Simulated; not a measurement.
Single-point calculation, with input and output: C24Br (part 1 of 2)

C24Br (slab, 25 atoms in the cell), computed with DFT PBE, scalar-relativistic, plane waves, PAW, spin-polarised.

The structure derives from an entry of the Crystallography Open Database. It belongs to a series of runs on one base structure; here: Br at a top C site, density for the difference. Figures and captions count atoms from 1; the log counts them from 0 in places.

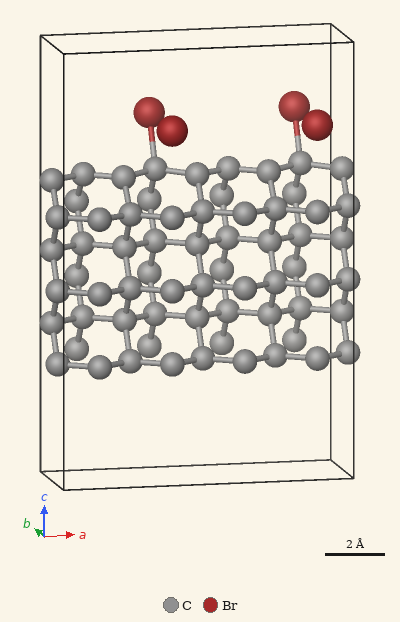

**Figure 1.** The structure as given in the input (ball-and-stick view of the 2 × 1 repeat of the cell, with the vacuum cut short, seen slightly off an axis). An atom can appear more than once, as a periodic image.

Input:
```yaml
crystal:
  lattice:
    - [5.04421694, 0.0, 0.0]
    - [0.0, 3.5668, 0.0]
    - [0.0, 0.0, 28.2652710164]
  atoms:
    - { symbol: C, position: [0.25, 0.0, 0.3537910531], spin: 0.31 }
    - { symbol: C, position: [0.75, 0.0, 0.3537910531], spin: 0.31 }
    - { symbol: C, position: [0.0, 0.25, 0.3537910531], spin: -0.3 }
    - { symbol: C, position: [0.5, 0.25, 0.3537910531], spin: -0.3 }
    - { symbol: C, position: [0.0, 0.5, 0.3984060226] }
    - { symbol: C, position: [0.5, 0.5, 0.3984060226] }
    - { symbol: C, position: [0.25, 0.75, 0.3984060226] }
    - { symbol: C, position: [0.75, 0.75, 0.3984060226] }
    - { symbol: C, position: [0.25, 0.0, 0.4430209921] }
    - { symbol: C, position: [0.75, 0.0, 0.4430209921] }
    - { symbol: C, position: [0.0, 0.25, 0.4430209921] }
    - { symbol: C, position: [0.5, 0.25, 0.4430209921] }
    - { symbol: C, position: [0.0003002353, 0.5005721467, 0.4874187705] }
    - { symbol: C, position: [0.4996997647, 0.5005721467, 0.4874187705] }
    - { symbol: C, position: [0.25, 0.7495119914, 0.4878458371] }
    - { symbol: C, position: [0.75, 0.7484615088, 0.4876871629] }
    - { symbol: C, position: [0.25, 0.0086201982, 0.5338793028] }
    - { symbol: C, position: [0.75, 0.0029887575, 0.5324852394] }
    - { symbol: C, position: [-0.0011584151, 0.2441675308, 0.5330200431] }
    - { symbol: C, position: [0.5011584151, 0.2441675308, 0.5330200431] }
    - { symbol: C, position: [0.0034122477, 0.5227237642, 0.5719555625], spin: 0.23 }
    - { symbol: C, position: [0.4965877523, 0.5227237642, 0.5719555625], spin: 0.23 }
    - { symbol: C, position: [0.25, 0.7165783422, 0.5732890102], spin: -0.13 }
    - { symbol: C, position: [0.75, 0.7403170483, 0.5756383008] }
    - { symbol: Br, position: [0.75, 1.0055433231, 0.6383696808] }
basis:
  ecutwfc: 600.0
  fft_grid_basis: typed
kpoints:
  mp_grid: { grid: [5, 7, 1] }
hamiltonian:
  xc: pbe
  pseudopotentials: { kind: paw }
scf:
  occupations: { method: gaussian, width: 0.1 }
output:
  forces: true
  eigenvalues: true
  populations: true
  write_density: true
  volumetric_format: npy
  bader: true
efield:
  axis: 3
  dipole_correction: true
  ramp_width: 0.04
magnetization:
  spin_polarized: true
checkpoint:
  read: start.run
  write: ck
  compress: false
  write_wavefunctions: false
  write_every: 100000
```

Launched with:
```bash
dft run input.yaml --threads 4 --pin off --max-ram 8847MiB --backend cpu --events-out ev --progress --plain --runs-dir out
```

What the program printed:
```
Warning: checkpoint.read: spin seed differs: saved ff211e4856d8…, current f10db245a08c…; the loaded state replaces the seed-built initial guess (but the starting_ns of a DFT+U solve that opens without the state's occupation matrices), so the run may converge into the producing seed's basin, or, where the symmetry group that follows from this deck's starting moments and starting_ns does not hold the saved magnetisation, lose that magnetisation at its first build. Where atoms have moved since the state was saved, this difference can also decide whether moments are moved with them. A self-consistent run of this deck without the state starts from its starting moments and, under a DFT+U term, its starting_ns
Engine: dft, aarch64-unknown-linux-gnu
Pseudopotentials: kind: paw
Pseudopotential: C, paw, valence charge 4, recommended cutoff 420 eV (normal), C.paw
Pseudopotential: Br, paw, valence charge 7, recommended cutoff 420 eV (normal), Br.paw
Functional definition: PBE
  parameter kappa = 0.804
  parameter beta = 0.06672455060314922
  exchange = pbe_x(kappa = kappa, mu = beta*pi^2/3)
  correlation = pbe_c(beta = beta)
Crystal: 25 atoms, lattice volume = 508.541 Å³
Basis set: ecut = 600 eV, 16931 PW (Γ), exchange–correlation on 90×60×480 points (8 copies of the dense FFT grid, shifted against one another)
Bands: 78, of which v1, the nominal top of the filled ones, is band 52 counted from 1 (51 counted from 0)
Symmetry: 2 space group operations
k-points: 12 of 35 (time reversal used)
Non-local potential: C, projectors of the file, l = 0: 2, l = 1: 2, l = 2: 1
Non-local potential: Br, projectors of the file, l = 0: 2, l = 1: 2, l = 2: 2
PAW form: soft (Blöchl's): semilocal exchange-correlation on the pseudo side does not see the compensation charge
PAW one-centre angular grid: C, 110 points (default); XC on 64 Gauss nodes
PAW one-centre angular grid: Br, 110 points (default); XC on 64 Gauss nodes
Initial density: read from a saved state, or passed on in memory by an earlier SCF of this step, an earlier step, the calling program or the single point that the run made first
Stability of the state it starts from, as read at its close in the collinear treatment: not read, because the mixer in use, unlike msr1, does not test its closes by its own steps (another_mixer); its run was given moments
Starting moments: Σ|m| = 1.81 μB on 7 of 25 sites; this step starts from the density that it was given
Initial wavefunctions: pseudopotential atomic-orbital guess
Functional: x = pbe(κ = 0.804, μ = 0.2195149727645171), c = pbe(β = 0.06672455060314922)
iter 1 solved again at ethr=2.86e-6 eV; its pass at ethr=3.10e-3 eV (dr2=2.95e-3 eV) is discarded
SCF iter   1: F=—  HF=-8790.446022 eV  |F-HF|=—  |Δ(HF+E_count)|=         —  Δρ=6.09e-6 (↑6.09e-6 ↓6.09e-6)  dr2=3.67e-7  dr2_m=2.16e-9  M=1.000 μB ∫|m|=4.374 μB  β_m=1.20  ethr=2.86e-6  p=0.050 e·Å  D=1.78e-2 V/Å  ΔV_dip=-0.50 eV  dr2_dipole=8.99e-10  V_vac-E_F(+/−)=4.77/5.27 eV  ⟨swp⟩=12.6  Hψ=22438  notcnv=0  defer=69
efield: sawtooth ramp at fractional position 0.9800 (handed on by an earlier solve), width 0.0400; the density the first Hamiltonian is built on has a dipole p = 0.050 e·Å; the dipole correction subtracts the counter field D = 1.78e-2 V/Å, which shifts the + side's vacuum level by -0.50 eV against the − side's; the planar-averaged density in the ramp window peaks in size at 1.1e-7 e/Å³
eigensolver tolerance schedule: the retry pair's looser diagonalisation over-reported the residual by 8031.74 of it (diagonalisation noise at an unbounded share of the residual, at the tolerance the schedule requests for it); recorded, not acted on — ethr = c·dr2/N_el stays at c = 1.0e-1
preconditioner: auto → Resta (q_TF=auto, 2.091 Å⁻¹)  ε∞=2.2  [insulator: Δε(μ)=0.570 eV  Ē_g=15.214 eV  σ=0.100 eV  W_gap=1.00  n_scr=70 (ndim 8)  ℏωp=16.7 eV  f_vac=0.618  D(μ)=0.00/eV (n_scr^D=0)  ε∞_Penn≈2.2  vacuum switching on, ρ_ref=1.7e-2 e/Å³]
spin=Collinear: Resta preconditioning applied to the charge; magnetization (m = ρ↑ − ρ↓) channel mixes plain (no charge-response kernel on spin).
SCF iter   2: F=—  HF=-8790.445774 eV  |F-HF|=—  |Δ(HF+E_count)|=   2.48e-4  Δρ=2.40e-6 (↑2.40e-6 ↓2.40e-6)  dr2=6.42e-8  dr2_m=9.23e-10  M=1.000 μB ∫|m|=4.374 μB  β_m=1.20  ethr=9.71e-11  p=0.050 e·Å  D=1.78e-2 V/Å  ΔV_dip=-0.50 eV  dr2_dipole=1.05e-11  V_vac-E_F(+/−)=4.77/5.27 eV  ⟨swp⟩=27.9  Hψ=21115  notcnv=0  κ⁻¹=1.0e0(r=1)
density mixer auto → broyden: gapped, with many states about μ (density of states about μ 0.36 of a free-electron gas's, 70 screened modes)
iter 3 met the thresholds in force, and the SCF goes on: an eigenvalue changes by 0.53 meV, over its tolerance of 0.50 meV (output.eigenvalues, Limitations)
SCF iter   3: F=-8790.445774 eV  HF=-8790.445774 eV  |F-HF|=3.89e-9  |Δ(HF+E_count)|=   1.94e-9  Δρ=1.80e-6 (↑1.80e-6 ↓1.80e-6)  dr2=3.57e-8  dr2_m=3.47e-11  M=1.000 μB ∫|m|=4.374 μB  β_m=1.20  ethr=6.23e-11  p=0.050 e·Å  D=1.78e-2 V/Å  ΔV_dip=-0.50 eV  dr2_dipole=8.51e-13  V_vac-E_F(+/−)=4.77/5.27 eV  ⟨swp⟩=3.0  Hψ=4898  notcnv=0  κ⁻¹=6.0e-3(r=2)
SCF iter   4: F=-8790.445774 eV  HF=-8790.445774 eV  |F-HF|=1.25e-9  |Δ(HF+E_count)|=  1.09e-11  Δρ=5.53e-7 (↑5.53e-7 ↓5.52e-7)  dr2=2.91e-9  dr2_m=3.71e-11  M=1.000 μB ∫|m|=4.374 μB  ethr=3.47e-11  p=0.050 e·Å  D=1.78e-2 V/Å  ΔV_dip=-0.50 eV  dr2_dipole=7.11e-12  V_vac-E_F(+/−)=4.77/5.27 eV  ⟨swp⟩=3.8  Hψ=6148  notcnv=0
SCF 1 converged in 4 iterations: F = -8790.445774 eV  dr2 = 2.91e-9
  greatest PAW one-centre occupation: 0.921 electrons in one spin orbital (limit 2), on the Br atom at site 24 (counted from 0), in its partial waves of l = 0
```

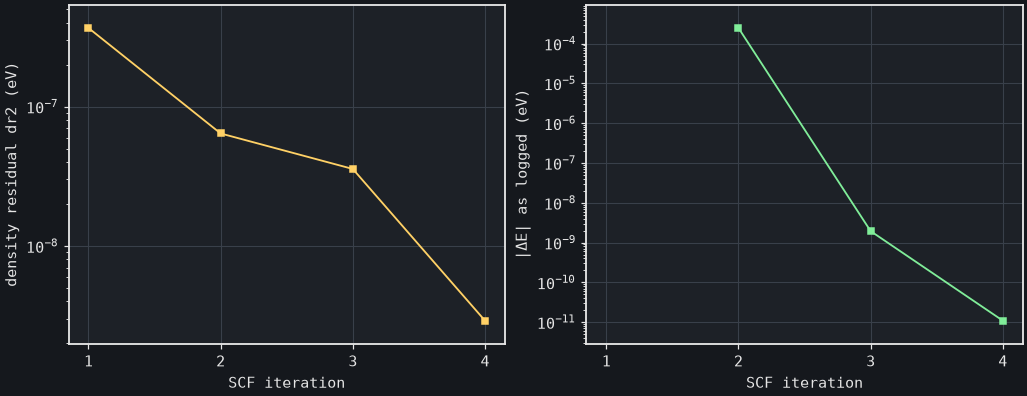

**Figure 2.** Convergence of the self-consistent field: density residual dr2 and size of the energy change against the SCF iteration. The residual falls at every step.

```
this state was not tested for a lower state beside it, because the mixer in use, unlike msr1, does not test its closes by its own steps (another_mixer; see scf.mixing.algorithm and scf.lower_state_search)
SCF converged after 4 iterations
an eigenvalue changed by more than its tolerance at an iteration that met the thresholds in force, so the SCF went on 1 time: the last check found none over its tolerance
Magnetization: 1.0000 μB (52.0000 up, 51.0000 down)
Absolute magnetization: 4.3726 μB (∫|ρ↑−ρ↓|, with the PAW one-centre terms)
Spin contamination: 1.3161 ħ² per cell (⟨S²⟩ above its minimum at these occupations)
Per-site moments (μB) at R_I (Å): [(0.27957307483910215, 0.6370937435018922), (0.2795266760842282, 0.6370937435018922), (-0.2749815992865841, 0.6370937435018922), (-0.27498159928658367, 0.6370937435018922), (0.034438411790404175, 0.6370937435018915), (0.03443841179040417, 0.6370937435018915), (-0.033460067680469906, 0.6370937435018915), (-0.03267839629867225, 0.6370937435018915), (0.01782279796436468, 0.6370937435018915), (0.020223563007429435, 0.6370937435018915), (-0.016279695818925282, 0.6355160668072017), (-0.016279695818925292, 0.6355160668072017), (0.021948167523858447, 0.6355160668072017), (0.02194816752385841, 0.6355160668072017), (-0.00993604198922152, 0.6357032783157195), (-0.0031043603960614957, 0.6358252266597354), (0.028660303625397187, 0.6271453931056301), (0.030272823200574176, 0.6277309135297056), (-0.009812215334473004, 0.6116740412442764), (-0.009812215334473011, 0.6116740412442764), (0.20997905851994514, 0.5872374319164886), (0.20997905851994503, 0.5872374319164886), (-0.11619816608975501, 0.5872374319164886), (-0.007676012566951268, 0.6183579672411598), (0.06068073910184384, 0.8290003973967212)]
Free energy (F): -8790.445774 eV
Harris-Foulkes:  -8790.445774 eV  (|F-HF|=1.25e-9)
Internal energy: -8790.445772 eV  (E = F + TS)
E sigma→0 (E₀):  -8790.445773 eV
Entropy (-TS):   -0.000002 eV (-0.000 meV/atom)
Fermi energy:    0.603762 eV
Dipole field:    D = 0.017809 V/Å  (p = 0.050050 e·Å, saw-weighted, corrected)
Work function:   Φ+ = 4.7688 eV   Φ− = 5.2722 eV
Levels:          The Fermi level and band energies are counted from a zero that moves with the ramp; work functions are not
--- Per-component energies (eV) ---
  E_band       = -886.644860
  E_kinetic    = 2317.859640
  E_local      = -126235.918145  (includes V_loc(G=0)·N_el)
  E_nonlocal   = 713.663031
  E_hartree    = 62012.366582
  E_xc         = -1421.624801
  E_vxc        = -1538.547701  (∫ρ·V_xc dr)
  E_paw        = -4626.507086  (= ΣΔE_a)
  E_vpaw       = -169.647180  (= ΣTr[D̂ρ^β])
  E_aug_tail   = 0.000031  (compensation charges beyond the density's cutoff)
  E_efield     = 0.000446  (sawtooth field / dipole correction)
  E_vefield    = 1.211740  (∫n·V_field dr)
  E_ewald      = 58449.714530
  E_smearing   = -0.000002  (= −TS)
  E_closure    = -0.000000  (closes the sum)
  Σ components = -8790.445774   (vs F -8790.445774, Δ=0.00e0)
```

Cost: the PBE single point behind this (25 atoms in its input) took 2.3 min of wall time on 4 threads of Arm Neoverse V2, with a peak memory of 2.3 GiB. The host was shared, and the program was a development build.
